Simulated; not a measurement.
# BH2− (triplet): wave-function methods side by side at distance B1–H2 = 1.664 Å, aug-cc-pVDZ, part 2 of 2

Gaussian basis; aug-cc-pVDZ, core rule «outside noble gas», up to 1 orbitals frozen. Earlier steps stand in the parts before.

## Step 11: CASSCF and NEVPT2, 4 electrons in 4 orbitals

in.yaml reads:

```yaml
crystal:
  periodic: [false, false, false]
  atoms:
    - {symbol: B, position_ang: [0.000000, -0.097298, 0.032255]}
    - {symbol: H, position_ang: [0.000000, 0.619822, -1.469289]}
    - {symbol: H, position_ang: [0.000000, 0.423786, 1.123328]}
basis:
  gaussian: {orbitals: aug-cc-pVDZ}
total_charge: -1
magnetization: {spin_polarized: false, initial_magnetization: 2}
correlation: {method: sc_nevpt2, electrons: outside_noble_gas, active_space: {window: {electrons: 4, orbitals: 4}}}
```

Launch:

```sh
dft run in.yaml --threads 1 --pin off --events-out ev --progress --plain --max-ram 4096MiB --backend cpu
```

The program printed:

```text
Functional definition: HF
  name "HF"
  cite "Fock, Z. Phys. 61, 126 (1930) doi:10.1007/BF01340294"
  parent pbe
  exchange = exact_x
  correlation = 0
397 factors; integrals over basis functions are off by at most 1.1e-3 eV
mean field evaluation 1: about -695.5740 eV, gradient 1.7e1 eV
mean field evaluation 2: about -695.5754 eV, gradient 1.7e1 eV
mean field evaluation 4: about -699.0031 eV, gradient 2.8e0 eV
mean field evaluation 8: about -699.1942 eV, gradient 3.1e-1 eV
mean field evaluation 16: about -698.0839 eV, gradient 7.7e-1 eV
mean field evaluation 32: about -698.1127 eV, gradient 1.3e-1 eV
mean field evaluation 64: about -698.1142 eV, gradient 3.4e-2 eV
mean field -699.19843325 eV, -25.6950684881 hartree, gradient 1.9e-6 eV, S^2 2.000000; 5 other end points of the search recorded, 0 dependent functions left out
reference -699.19843325 eV, -25.6950684881 hartree; 5, 3 occupied and 36, 38 virtual orbitals, 397 factors
state -699.80229936 eV, -25.7172601585 hartree
state -699.80229936 eV, -25.7172601585 hartree; corrected -701.73814417 eV, -25.7884011430 hartree
Total energy: -701.73814417 eV, -25.7884011430 hartree
```

It took 0.42 s on 1 thread of AMD EPYC 7R13, shared host.

From the report: 18 determinants; active occupations 1.95, 1.00, 1.00, 0.05.

## Step 12: CASSCF and MRCISD+Q, 6 electrons in 6 orbitals

in.yaml, as its differences from that of step 11:

```diff
@@ -10,2 +10,2 @@
 magnetization: {spin_polarized: false, initial_magnetization: 2}
-correlation: {method: sc_nevpt2, electrons: outside_noble_gas, active_space: {window: {electrons: 4, orbitals: 4}}}
+correlation: {method: fic_mrcisd_q, electrons: outside_noble_gas, active_space: {window: {electrons: 6, orbitals: 6}, shells: [{species: B, l: s, shell: 2}, {species: B, l: p, shell: 2}, {species: H, l: s, shell: 1}]}}
```

Launched as before.

The program printed (excerpt; [...] marks lines left out):

```text
Functional definition: HF
  name "HF"
  cite "Fock, Z. Phys. 61, 126 (1930) doi:10.1007/BF01340294"
  parent pbe
[...]
665 factors; integrals over basis functions are off by at most 1.8e-7 eV
[...]
mean field -699.19843398 eV, -25.6950685150 hartree, gradient 1.7e-6 eV, S^2 2.000000; 5 other end points of the search recorded, 0 dependent functions left out
reference -699.19843398 eV, -25.6950685150 hartree; 5, 3 occupied and 36, 38 virtual orbitals, 665 factors
state -700.22710151 eV, -25.7328713496 hartree
contracted CI cycle   1: correlation 0.00000000 eV, 0.0000000000 hartree, residual 1.02e1 eV
contracted CI cycle   2: correlation -1.97069174 eV, -0.0724215856 hartree, residual 2.35e0 eV
contracted CI cycle   3: correlation -2.08136700 eV, -0.0764888265 hartree, residual 5.80e-1 eV
contracted CI cycle   4: correlation -2.08999787 eV, -0.0768060051 hartree, residual 1.87e-1 eV
contracted CI cycle   5: correlation -2.09094739 eV, -0.0768408994 hartree, residual 6.76e-2 eV
contracted CI cycle   6: correlation -2.09106256 eV, -0.0768451318 hartree, residual 2.35e-2 eV
contracted CI cycle   7: correlation -2.09107615 eV, -0.0768456311 hartree, residual 8.07e-3 eV
contracted CI cycle   8: correlation -2.09107771 eV, -0.0768456885 hartree, residual 2.66e-3 eV
contracted CI cycle   9: correlation -2.09107789 eV, -0.0768456949 hartree, residual 9.37e-4 eV
state -700.22710151 eV, -25.7328713496 hartree; corrected -702.43830575 eV, -25.8141316067 hartree
Total energy: -702.43830575 eV, -25.8141316067 hartree
Checks for a lower state left out: starts, orbital_swaps
```

Wall time 0.97 s (1 thread of AMD EPYC 7R13, shared host).

From the report: 200 determinants; active occupations 1.98, 1.95, 1.00, 1.00, 0.05, 0.02.

## Step 13: CASSCF and NEVPT4(SD), 6 electrons in 6 orbitals

in.yaml reads:

```yaml
crystal:
  periodic: [false, false, false]
  atoms:
    - {symbol: B, position_ang: [0.000000, -0.097298, 0.032255]}
    - {symbol: H, position_ang: [0.000000, 0.619822, -1.469289]}
    - {symbol: H, position_ang: [0.000000, 0.423786, 1.123328]}
basis:
  gaussian: {orbitals: aug-cc-pVDZ}
total_charge: -1
magnetization: {spin_polarized: false, initial_magnetization: 2}
correlation: {method: fic_nevpt4_sd, electrons: outside_noble_gas, active_space: {window: {electrons: 6, orbitals: 6}, shells: [{species: B, l: s, shell: 2}, {species: B, l: p, shell: 2}, {species: H, l: s, shell: 1}]}}
```

Launched as before.

The program printed:

```text
Functional definition: HF
  name "HF"
  cite "Fock, Z. Phys. 61, 126 (1930) doi:10.1007/BF01340294"
  parent pbe
  exchange = exact_x
  correlation = 0
665 factors; integrals over basis functions are off by at most 1.8e-7 eV
mean field evaluation 1: about -695.5735 eV, gradient 1.7e1 eV
mean field evaluation 2: about -695.5755 eV, gradient 1.7e1 eV
mean field evaluation 4: about -699.0024 eV, gradient 2.8e0 eV
mean field evaluation 8: about -699.1934 eV, gradient 3.1e-1 eV
mean field evaluation 16: about -698.0836 eV, gradient 7.7e-1 eV
mean field evaluation 32: about -698.1127 eV, gradient 1.3e-1 eV
mean field -699.19843398 eV, -25.6950685150 hartree, gradient 1.7e-6 eV, S^2 2.000000; 5 other end points of the search recorded, 0 dependent functions left out
reference -699.19843398 eV, -25.6950685150 hartree; 5, 3 occupied and 36, 38 virtual orbitals, 665 factors
state -700.22710151 eV, -25.7328713496 hartree
state -700.22710151 eV, -25.7328713496 hartree; corrected -702.32681515 eV, -25.8100344024 hartree
Total energy: -702.32681515 eV, -25.8100344024 hartree
Checks for a lower state left out: starts, orbital_swaps
```

It took 0.88 s on 1 thread of AMD EPYC 7R13, shared host.

From the report: 200 determinants; active occupations 1.98, 1.95, 1.00, 1.00, 0.05, 0.02.

## Step 14: CASSCF and NEVPT2, 6 electrons in 6 orbitals

in.yaml reads:

```yaml
crystal:
  periodic: [false, false, false]
  atoms:
    - {symbol: B, position_ang: [0.000000, -0.097298, 0.032255]}
    - {symbol: H, position_ang: [0.000000, 0.619822, -1.469289]}
    - {symbol: H, position_ang: [0.000000, 0.423786, 1.123328]}
basis:
  gaussian: {orbitals: aug-cc-pVDZ}
total_charge: -1
magnetization: {spin_polarized: false, initial_magnetization: 2}
correlation: {method: sc_nevpt2, electrons: outside_noble_gas, active_space: {window: {electrons: 6, orbitals: 6}, shells: [{species: B, l: s, shell: 2}, {species: B, l: p, shell: 2}, {species: H, l: s, shell: 1}]}}
```

The command is unchanged.

The program printed:

```text
Functional definition: HF
  name "HF"
  cite "Fock, Z. Phys. 61, 126 (1930) doi:10.1007/BF01340294"
  parent pbe
  exchange = exact_x
  correlation = 0
665 factors; integrals over basis functions are off by at most 1.8e-7 eV
mean field evaluation 1: about -695.5735 eV, gradient 1.7e1 eV
mean field evaluation 2: about -695.5755 eV, gradient 1.7e1 eV
mean field evaluation 4: about -699.0024 eV, gradient 2.8e0 eV
mean field evaluation 8: about -699.1934 eV, gradient 3.1e-1 eV
mean field evaluation 16: about -698.0836 eV, gradient 7.7e-1 eV
mean field evaluation 32: about -698.1127 eV, gradient 1.3e-1 eV
mean field -699.19843398 eV, -25.6950685150 hartree, gradient 1.7e-6 eV, S^2 2.000000; 5 other end points of the search recorded, 0 dependent functions left out
reference -699.19843398 eV, -25.6950685150 hartree; 5, 3 occupied and 36, 38 virtual orbitals, 665 factors
state -700.22710151 eV, -25.7328713496 hartree
state -700.22710151 eV, -25.7328713496 hartree; corrected -701.74788452 eV, -25.7887590944 hartree
Total energy: -701.74788452 eV, -25.7887590944 hartree
Checks for a lower state left out: starts, orbital_swaps
```

It took 0.6 s on 1 thread of AMD EPYC 7R13, shared host.

From the report: 200 determinants; active occupations 1.98, 1.95, 1.00, 1.00, 0.05, 0.02.

## Step 15: Full CI

in.yaml reads:

```yaml
crystal:
  periodic: [false, false, false]
  atoms:
    - {symbol: B, position_ang: [0.000000, -0.097298, 0.032255]}
    - {symbol: H, position_ang: [0.000000, 0.619822, -1.469289]}
    - {symbol: H, position_ang: [0.000000, 0.423786, 1.123328]}
basis:
  gaussian: {orbitals: aug-cc-pVDZ}
total_charge: -1
magnetization: {spin_polarized: false, initial_magnetization: 2}
correlation: {method: fci, electrons: outside_noble_gas}
```

Launch:

```sh
dft run in.yaml --threads 2 --pin off --events-out ev --progress --plain --max-ram 24576MiB --backend cuda --devices 0, --max-vram 18GiB
```

The program printed (excerpt; [...] marks lines left out):

```text
Functional definition: HF
  name "HF"
  cite "Fock, Z. Phys. 61, 126 (1930) doi:10.1007/BF01340294"
  parent pbe
[...]
665 factors; integrals over basis functions are off by at most 1.8e-7 eV
[...]
mean field -699.19843398 eV, -25.6950685150 hartree, gradient 1.7e-6 eV, S^2 2.000000; 5 other end points of the search recorded, 0 dependent functions left out
[...]
determinant -699.19843398 eV, -25.6950685150 hartree, with singles and doubles -702.33711756 eV, -25.8104130090 hartree
determinant -698.11361160 eV, -25.6552020280 hartree, with singles and doubles -700.90213786 eV, -25.7576784777 hartree
1 core orbitals not correlated: weight in the atoms' cores, before any rotation towards them, 1.000 or more for the frozen orbitals, at most 0.000 for the correlated occupied ones
reference -699.19843398 eV, -25.6950685150 hartree; 4, 2 occupied and 36, 38 virtual orbitals, 665 factors
state -702.45816218 eV, -25.8148613170 hartree
Total energy: -702.45816218 eV, -25.8148613170 hartree
```

Run time: 18 s. Hardware: 1 × H100 (card shared with other runs) with 2 threads of AMD EPYC 7R13, shared host; peak host memory 0.85 GiB.

From the report: 48,616,238 determinants, symmetry A''.

## Step 16: Natural occupations

Natural occupations of the FCI state about the gap (report; correlated orbitals 1 to 10): 1.949, 1.916, 0.982, 0.975, 0.054, 0.022, 0.020, 0.015, 0.012, 0.011. The count of effectively unpaired electrons, Σ n²(2 − n)², is 2.05; a single determinant of this spin has 2.

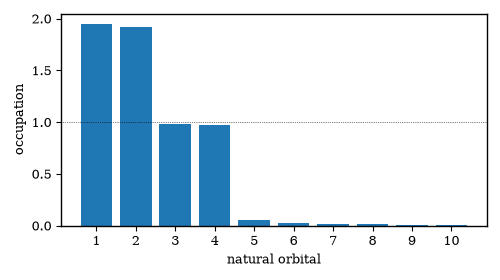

Natural occupations of the FCI state.

## Step 17: The ladder

The yardstick is full CI for this spin, exact in this basis with these frozen cores. Rows without a time come out of other runs: HF, MP2 and CCSD of CCSD(T), CCSDT of CCSDT(Q), CASSCF and MRCISD of the multireference runs. The times of RCCSD(T), UCCSD(T) include forces.

Differences are taken before rounding.

| method | energy from the lowest ROHF (kJ/mol) | from FCI (kJ/mol) | time |
| --- | --- | --- | --- |
| ROHF | 0.0 | +314.5 |  |
| UHF | -6.4 | +308.1 |  |
| RMP2 | -239.7 | +74.8 |  |
| UMP2 | -239.8 | +74.7 |  |
| CISD | -292.0 | +22.5 | 0.78 s |
| RCCSD | -302.2 | +12.3 |  |
| UCCSD | -302.2 | +12.3 |  |
| RCCSD(T) | -311.6 | +2.9 | 2.6 s |
| UCCSD(T) | -311.6 | +3.0 | 2.2 s |
| BCCD(T) | -311.5 | +3.0 | 1.8 s |
| RCCSDT | -314.1 | +0.4 |  |
| UCCSDT | -314.1 | +0.4 |  |
| RCCSDT(Q) | -314.4 | +0.1 | 10 s |
| UCCSDT(Q) | -314.5 | 0.0 | 8 s |
| RCCSDTQ | -314.5 | 0.0 | 19 s (GPU) |
| CASSCF pair | -58.3 | +256.3 |  |
| NEVPT2 pair | -245.0 | +69.5 | 0.42 s |
| MRCISD pair | -297.5 | +17.0 |  |
| MRCISD+Q pair | -313.1 | +1.4 | 0.76 s |
| CASSCF valence | -99.3 | +215.3 |  |
| NEVPT2 valence | -246.0 | +68.5 | 0.6 s |
| NEVPT4(SD) valence | -301.8 | +12.7 | 0.88 s |
| MRCISD valence | -301.0 | +13.5 |  |
| MRCISD+Q valence | -312.6 | +1.9 | 0.97 s |
| FCI | -314.5 | 0 | 18 s (GPU) |

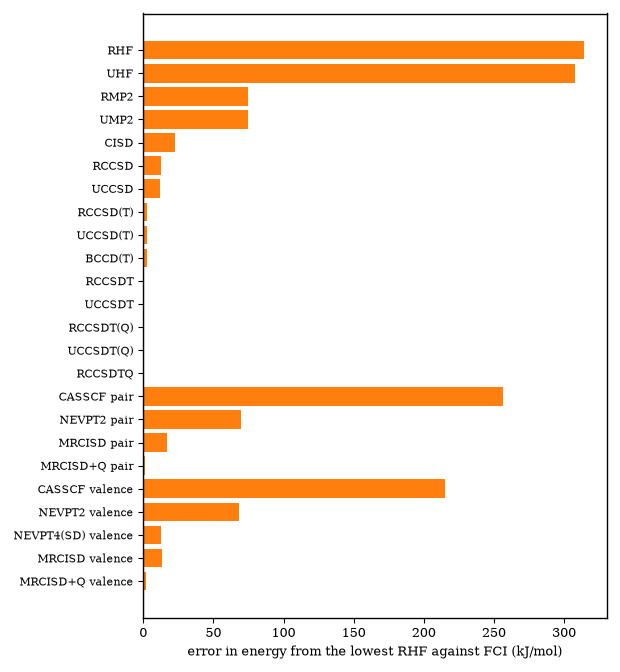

Deviations from FCI, method by method.

Some runs used a GPU and others CPU threads alone; cost is compared among the CPU runs only.

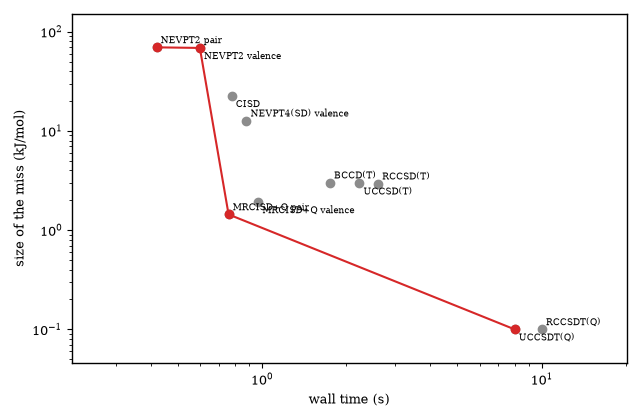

Miss against cost. Red marks the levels that no quicker level drawn beats. Misses under 0.1 kJ/mol are drawn at that value. Times are from a shared host.

## Step 18: Results

What follows sums up all 2 parts.

| quantity | value |
| --- | --- |
| FCI from the ROHF energy | -3.2597 eV |
| RMP2 from FCI | +74.8 kJ/mol |
| UMP2 from FCI | +74.7 kJ/mol |
| RCCSD from FCI | +12.3 kJ/mol |
| RCCSD(T) from FCI | +2.9 kJ/mol |
| UCCSD(T) from FCI | +3.0 kJ/mol |
| RCCSDT(Q) from FCI | +0.1 kJ/mol |
| UCCSDT(Q) from FCI | 0.0 kJ/mol |
| NEVPT2 pair from FCI | +69.5 kJ/mol |
| MRCISD+Q pair from FCI | +1.4 kJ/mol |
| NEVPT2 valence from FCI | +68.5 kJ/mol |
| levels within 1 kcal/mol (43 meV) | RCCSD(T), UCCSD(T), BCCD(T), RCCSDT, UCCSDT, RCCSDT(Q), UCCSDT(Q), RCCSDTQ, MRCISD+Q pair, MRCISD+Q valence |
| T1 diagnostic | 0.029 |
| effectively unpaired electrons | 2.05 |

RCCSD(T) lands +2.9 kJ/mol from the yardstick (0.9 % of the correlation energy). One determinant dominates. Of the multireference levels listed MRCISD+Q pair comes nearest in total energy (+1.4 kJ/mol), which doesn't show that its space is the better one. These misses are within one basis, not against nature; the frozen cores of restricted and unrestricted runs differ, which can shift their rows.

Levels on UHF freeze UHF's core orbitals, full CI those of ROHF, so the U rows can settle a little off it for that reason alone.

With open shells the CI space here admits some triples and quadruples, so it is larger than plain CISD.

UCCSDT(Q) reaches 0.0 kJ/mol from the reference in 8 s; the quickest level in the cost chart, NEVPT2 pair, takes 0.42 s and misses by 69.5 kJ/mol.
